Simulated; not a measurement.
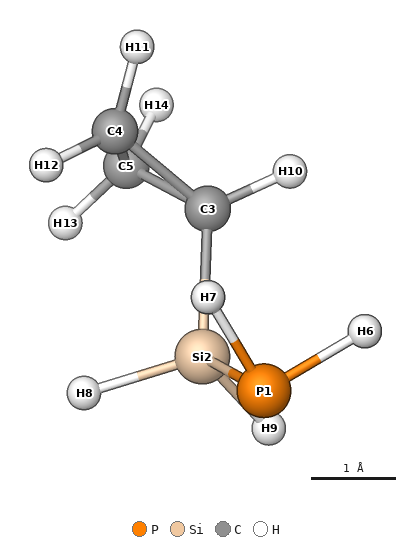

Fig. 1: The input geometry (ball-and-stick view, seen at an oblique angle; atoms are numbered from 1 in the order of the input). Bond lengths as drawn: C–C 1.49 to 1.51 Å, C–H 1.08 to 1.09 Å, C–Si 1.85 Å, H–P 1.42 Å, H–Si 1.49 Å and P–Si 2.26 Å.

# Molecular dynamics of C₃H₉PSi (part 1 of 2)

System: C₃H₉PSi, SMILES P[SiH2]C1CC1.
Method: RKS r2SCAN-d3bjatm/6-31G*.

The geometry comes from this level: PBE0-D4/def2-TZVP. Figures and captions count atoms from 1; the log counts them from 0 in places.

Input file:
```yaml
crystal:
  periodic: [false, false, false]
  atoms:
    - {symbol: P, position_ang: [-2.418440, 1.263305, 1.120573]}
    - {symbol: Si, position_ang: [-0.392241, 0.285551, 1.293348]}
    - {symbol: C, position_ang: [0.601262, 0.254314, -0.270290]}
    - {symbol: C, position_ang: [0.349378, -0.829295, -1.287808]}
    - {symbol: C, position_ang: [1.611734, -0.843669, -0.496903]}
    - {symbol: H, position_ang: [-1.897156, 2.430957, 0.499016]}
    - {symbol: H, position_ang: [-2.713514, 0.632898, -0.119023]}
    - {symbol: H, position_ang: [-0.616571, -1.126148, 1.716738]}
    - {symbol: H, position_ang: [0.333171, 0.996486, 2.382787]}
    - {symbol: H, position_ang: [0.868360, 1.222656, -0.683384]}
    - {symbol: H, position_ang: [0.403579, -0.557024, -2.334618]}
    - {symbol: H, position_ang: [-0.401065, -1.578873, -1.061883]}
    - {symbol: H, position_ang: [1.724527, -1.602216, 0.269290]}
    - {symbol: H, position_ang: [2.533975, -0.578143, -0.999042]}
basis:
  gaussian: {orbitals: "6-31G*"}
hamiltonian: {xc: {name: r2SCAN}, dispersion: d3bjatm}
md: {timestep: 0.5 fs, n_steps: 50, ensemble: nvt_nose_hoover, temperature: 300, initial_velocities: maxwell_boltzmann, seed: 395}
```

Machine: 4 threads of Arm Neoverse V1, 23 GiB of memory available, shared host.

Launch command:
```bash
dft run in.yaml --threads 4 --pin off --events-out ev --progress --plain --max-ram 10444MiB
```

The program's output:
```
Functional definition: r2SCAN
  name "r2SCAN"
  cite "Furness, Kaplan, Ning, Perdew & Sun, J. Phys. Chem. Lett. 11, 8208 (2020) doi:10.1021/acs.jpclett.0c02405"
  cite "Furness, Kaplan, Ning, Perdew & Sun, J. Phys. Chem. Lett. 11, 9248 (2020) doi:10.1021/acs.jpclett.0c03077"
  parent r2scan
  parameter k0 = 0.174
  parameter k1 = 0.065
  parameter a1 = 4.9479
  exchange = r2scan_x(k0 = k0, k1 = k1, a1 = a1)
  correlation = r2scan_c
1313 factors; their error is unknown
mean field evaluation 1: about -20412.6544 eV, gradient 5.0e1 eV
mean field evaluation 2: about -20405.5125 eV, gradient 7.2e1 eV
mean field evaluation 4: about -20418.9385 eV, gradient 2.8e0 eV
mean field evaluation 8: about -20418.9638 eV, gradient 5.6e-2 eV
mean field evaluation 16: about -20418.8531 eV, gradient 4.9e-4 eV
mean field -20418.85305247 eV, -750.3790092827 hartree, gradient 3.8e-5 eV, S^2 0.000000; 0 other end points of the search recorded, 0 dependent functions left out
the calculation of the forces begins
reference -20418.85306238 eV, -750.3790096468 hartree; 28, 28 occupied and 73, 73 virtual orbitals, 1313 factors
md step     0: t =     0.00 fs  T =   300.0 K  F+E_penalty+E_count = -20418.95352645 eV  E_kin = 0.465336 eV  conserved = -20418.48819046 eV  (27 SCF iters)
these checks for a lower state are left out or cut short: starts, cluster_reference, orbital_swaps, neighbouring_geometries, increment
1313 factors; their error is unknown
mean field -20418.84022671 eV, -750.3785379448 hartree, gradient 1.1e-5 eV, S^2 0.000000; 0 other end points of the search recorded, 0 dependent functions left out
the calculation of the forces begins
reference -20418.84023662 eV, -750.3785383087 hartree; 28, 28 occupied and 73, 73 virtual orbitals, 1313 factors
md step     1: t =     0.50 fs  T =   291.9 K  F+E_penalty+E_count = -20418.94071181 eV  E_kin = 0.452712 eV  conserved = -20418.48799947 eV  (31 SCF iters)
[... from here on the SCF iterations and repeated set-up lines of each step are left out, up to the last step ...]
md step     2: t =     1.00 fs  T =   270.4 K  F+E_penalty+E_count = -20418.90672819 eV  E_kin = 0.419375 eV  conserved = -20418.48735389 eV  (31 SCF iters)
md step     3: t =     1.50 fs  T =   242.0 K  F+E_penalty+E_count = -20418.86182522 eV  E_kin = 0.375342 eV  conserved = -20418.48648687 eV  (31 SCF iters)
md step     4: t =     2.00 fs  T =   215.1 K  F+E_penalty+E_count = -20418.81943800 eV  E_kin = 0.333647 eV  conserved = -20418.48580081 eV  (30 SCF iters)
md step     5: t =     2.50 fs  T =   196.3 K  F+E_penalty+E_count = -20418.79011774 eV  E_kin = 0.304510 eV  conserved = -20418.48562636 eV  (30 SCF iters)
md step     6: t =     3.00 fs  T =   187.4 K  F+E_penalty+E_count = -20418.77661676 eV  E_kin = 0.290662 eV  conserved = -20418.48598825 eV  (30 SCF iters)
md step     7: t =     3.50 fs  T =   185.0 K  F+E_penalty+E_count = -20418.77347275 eV  E_kin = 0.286917 eV  conserved = -20418.48660816 eV  (30 SCF iters)
md step     8: t =     4.00 fs  T =   183.1 K  F+E_penalty+E_count = -20418.77106866 eV  E_kin = 0.284010 eV  conserved = -20418.48713503 eV  (30 SCF iters)
md step     9: t =     4.50 fs  T =   176.4 K  F+E_penalty+E_count = -20418.76091844 eV  E_kin = 0.273662 eV  conserved = -20418.48736226 eV  (31 SCF iters)
md step    10: t =     5.00 fs  T =   162.4 K  F+E_penalty+E_count = -20418.73899651 eV  E_kin = 0.251867 eV  conserved = -20418.48726802 eV  (31 SCF iters)
md step    11: t =     5.50 fs  T =   141.5 K  F+E_penalty+E_count = -20418.70631422 eV  E_kin = 0.219549 eV  conserved = -20418.48693942 eV  (31 SCF iters)
md step    12: t =     6.00 fs  T =   117.0 K  F+E_penalty+E_count = -20418.66773053 eV  E_kin = 0.181449 eV  conserved = -20418.48649073 eV  (30 SCF iters)
md step    13: t =     6.50 fs  T =    93.1 K  F+E_penalty+E_count = -20418.63018020 eV  E_kin = 0.144392 eV  conserved = -20418.48603035 eV  (30 SCF iters)
md step    14: t =     7.00 fs  T =    74.5 K  F+E_penalty+E_count = -20418.60089187 eV  E_kin = 0.115506 eV  conserved = -20418.48565976 eV  (31 SCF iters)
md step    15: t =     7.50 fs  T =    64.8 K  F+E_penalty+E_count = -20418.58570302 eV  E_kin = 0.100534 eV  conserved = -20418.48547215 eV  (31 SCF iters)
md step    16: t =     8.00 fs  T =    66.0 K  F+E_penalty+E_count = -20418.58754800 eV  E_kin = 0.102349 eV  conserved = -20418.48553421 eV  (30 SCF iters)
md step    17: t =     8.50 fs  T =    77.3 K  F+E_penalty+E_count = -20418.60541824 eV  E_kin = 0.119937 eV  conserved = -20418.48585654 eV  (46 SCF iters)
md step    18: t =     9.00 fs  T =    95.6 K  F+E_penalty+E_count = -20418.63423923 eV  E_kin = 0.148294 eV  conserved = -20418.48637279 eV  (30 SCF iters)
md step    19: t =     9.50 fs  T =   115.7 K  F+E_penalty+E_count = -20418.66596615 eV  E_kin = 0.179522 eV  conserved = -20418.48694278 eV  (32 SCF iters)
md step    20: t =    10.00 fs  T =   132.2 K  F+E_penalty+E_count = -20418.69182431 eV  E_kin = 0.205029 eV  conserved = -20418.48738156 eV  (31 SCF iters)
md step    21: t =    10.50 fs  T =   140.8 K  F+E_penalty+E_count = -20418.70520585 eV  E_kin = 0.218383 eV  conserved = -20418.48751272 eV  (31 SCF iters)
md step    22: t =    11.00 fs  T =   140.5 K  F+E_penalty+E_count = -20418.70435540 eV  E_kin = 0.217911 eV  conserved = -20418.48724587 eV  (30 SCF iters)
md step    23: t =    11.50 fs  T =   134.0 K  F+E_penalty+E_count = -20418.69364329 eV  E_kin = 0.207902 eV  conserved = -20418.48665756 eV  (31 SCF iters)
md step    24: t =    12.00 fs  T =   127.2 K  F+E_penalty+E_count = -20418.68224347 eV  E_kin = 0.197259 eV  conserved = -20418.48601621 eV  (31 SCF iters)
md step    25: t =    12.50 fs  T =   126.0 K  F+E_penalty+E_count = -20418.67998992 eV  E_kin = 0.195472 eV  conserved = -20418.48566693 eV  (30 SCF iters)
md step    26: t =    13.00 fs  T =   133.9 K  F+E_penalty+E_count = -20418.69222340 eV  E_kin = 0.207695 eV  conserved = -20418.48580392 eV  (30 SCF iters)
md step    27: t =    13.50 fs  T =   149.6 K  F+E_penalty+E_count = -20418.71690873 eV  E_kin = 0.232000 eV  conserved = -20418.48632844 eV  (30 SCF iters)
md step    28: t =    14.00 fs  T =   168.1 K  F+E_penalty+E_count = -20418.74603898 eV  E_kin = 0.260688 eV  conserved = -20418.48693799 eV  (30 SCF iters)
md step    29: t =    14.50 fs  T =   183.4 K  F+E_penalty+E_count = -20418.77009183 eV  E_kin = 0.284521 eV  conserved = -20418.48734917 eV  (30 SCF iters)
md step    30: t =    15.00 fs  T =   191.4 K  F+E_penalty+E_count = -20418.78236255 eV  E_kin = 0.296910 eV  conserved = -20418.48744134 eV  (30 SCF iters)
md step    31: t =    15.50 fs  T =   190.8 K  F+E_penalty+E_count = -20418.78098631 eV  E_kin = 0.295946 eV  conserved = -20418.48724921 eV  (30 SCF iters)
md step    32: t =    16.00 fs  T =   183.2 K  F+E_penalty+E_count = -20418.76859666 eV  E_kin = 0.284144 eV  conserved = -20418.48688189 eV  (30 SCF iters)
md step    33: t =    16.50 fs  T =   172.1 K  F+E_penalty+E_count = -20418.75073547 eV  E_kin = 0.266924 eV  conserved = -20418.48645546 eV  (30 SCF iters)
md step    34: t =    17.00 fs  T =   161.7 K  F+E_penalty+E_count = -20418.73402390 eV  E_kin = 0.250806 eV  conserved = -20418.48607016 eV  (30 SCF iters)
md step    35: t =    17.50 fs  T =   155.9 K  F+E_penalty+E_count = -20418.72451536 eV  E_kin = 0.241760 eV  conserved = -20418.48581025 eV  (30 SCF iters)
md step    36: t =    18.00 fs  T =   157.2 K  F+E_penalty+E_count = -20418.72629872 eV  E_kin = 0.243818 eV  conserved = -20418.48574279 eV  (30 SCF iters)
md step    37: t =    18.50 fs  T =   166.3 K  F+E_penalty+E_count = -20418.74041003 eV  E_kin = 0.257986 eV  conserved = -20418.48590544 eV  (30 SCF iters)
md step    38: t =    19.00 fs  T =   181.6 K  F+E_penalty+E_count = -20418.76426018 eV  E_kin = 0.281698 eV  conserved = -20418.48628594 eV  (30 SCF iters)
md step    39: t =    19.50 fs  T =   199.2 K  F+E_penalty+E_count = -20418.79187432 eV  E_kin = 0.309058 eV  conserved = -20418.48681146 eV  (30 SCF iters)
md step    40: t =    20.00 fs  T =   214.1 K  F+E_penalty+E_count = -20418.81511216 eV  E_kin = 0.332058 eV  conserved = -20418.48734918 eV  (30 SCF iters)
md step    41: t =    20.50 fs  T =   220.9 K  F+E_penalty+E_count = -20418.82580395 eV  E_kin = 0.342691 eV  conserved = -20418.48772937 eV  (30 SCF iters)
md step    42: t =    21.00 fs  T =   216.4 K  F+E_penalty+E_count = -20418.81843038 eV  E_kin = 0.335589 eV  conserved = -20418.48778510 eV  (30 SCF iters)
md step    43: t =    21.50 fs  T =   200.2 K  F+E_penalty+E_count = -20418.79265725 eV  E_kin = 0.310494 eV  conserved = -20418.48742358 eV  (30 SCF iters)
md step    44: t =    22.00 fs  T =   176.3 K  F+E_penalty+E_count = -20418.75460814 eV  E_kin = 0.273445 eV  conserved = -20418.48671533 eV  (31 SCF iters)
md step    45: t =    22.50 fs  T =   151.8 K  F+E_penalty+E_count = -20418.71556098 eV  E_kin = 0.235431 eV  conserved = -20418.48594134 eV  (30 SCF iters)
md step    46: t =    23.00 fs  T =   134.2 K  F+E_penalty+E_count = -20418.68755424 eV  E_kin = 0.208112 eV  conserved = -20418.48548572 eV  (31 SCF iters)
md step    47: t =    23.50 fs  T =   127.8 K  F+E_penalty+E_count = -20418.67761132 eV  E_kin = 0.198285 eV  conserved = -20418.48558797 eV  (31 SCF iters)
md step    48: t =    24.00 fs  T =   131.9 K  F+E_penalty+E_count = -20418.68419935 eV  E_kin = 0.204524 eV  conserved = -20418.48615939 eV  (47 SCF iters)
md step    49: t =    24.50 fs  T =   140.8 K  F+E_penalty+E_count = -20418.69852169 eV  E_kin = 0.218387 eV  conserved = -20418.48685842 eV  (31 SCF iters)
these checks for a lower state are left out or cut short: starts, cluster_reference, orbital_swaps, neighbouring_geometries, increment
1313 factors; their error is unknown
mean field evaluation 416: about -20418.6090 eV, gradient 4.5e-3 eV
mean field -20418.60902300 eV, -750.3700413648 hartree, gradient 1.1e-5 eV, S^2 0.000000; 0 other end points of the search recorded, 0 dependent functions left out
the calculation of the forces begins
reference -20418.60903294 eV, -750.3700417302 hartree; 28, 28 occupied and 73, 73 virtual orbitals, 1313 factors
1313 factors; their error is unknown
mean field -20418.60902300 eV, -750.3700413648 hartree, gradient 1.1e-5 eV, S^2 0.000000; 1 other end points of the search recorded, 0 dependent functions left out
the calculation of the forces begins
reference -20418.60903294 eV, -750.3700417302 hartree; 28, 28 occupied and 73, 73 virtual orbitals, 1313 factors
md step    50: t =    25.00 fs  T =   147.8 K  F+E_penalty+E_count = -20418.70958358 eV  E_kin = 0.229223 eV  conserved = -20418.48734387 eV  (47 SCF iters)
```

Time and hardware: the run behind this (14 atoms in its input) took 2 min of wall time on 4 threads of Arm Neoverse V1. The machine was shared with other jobs. The program was a development build.
